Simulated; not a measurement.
# Band structure of ZrO₂

ZrO₂ (space group Fm3̄m, No. 225), with a = 5.064 Å. The bands below were computed with PBEsol (a plane-wave cutoff of 600 eV and 6 × 6 × 6 k-points). Dots are the computed points. Zero is the top of the valence band.

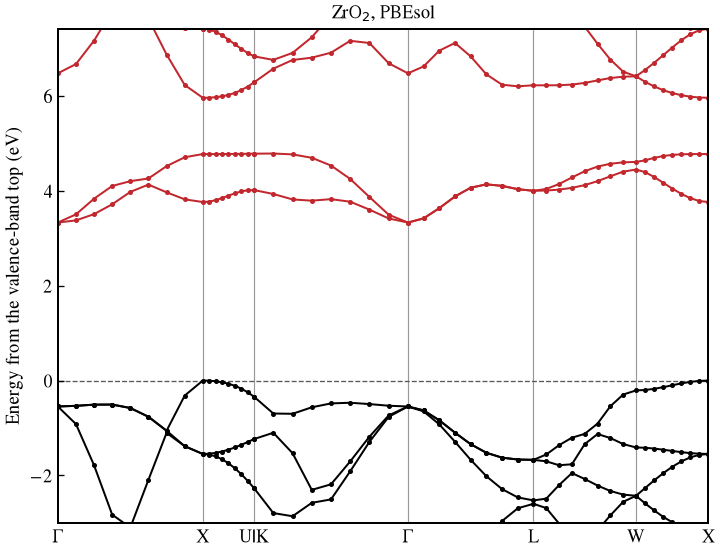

**Where on the path does the valence band peak?** At X.

**Where is the bottom of the conduction band?** At Γ.

**Is the gap on this path direct, and how large is it?** Indirect, 3.33 eV; the smallest vertical gap is 3.76 eV.

Gaps from PBEsol tend to fall short of measured ones, often by a third or more. Pure ZrO₂ takes this form only at high temperature.

Cost of the run (SCF, dense-mesh levels and bands, from a saved state, PBEsol, ZrO2, 3 atoms, k-mesh 6×6×6, cutoff 600 eV, dense mesh 18×18×18): 1.4 s of wall time on 8 threads of Arm Neoverse V1, shared host. The earlier runs whose files it reads are not counted.
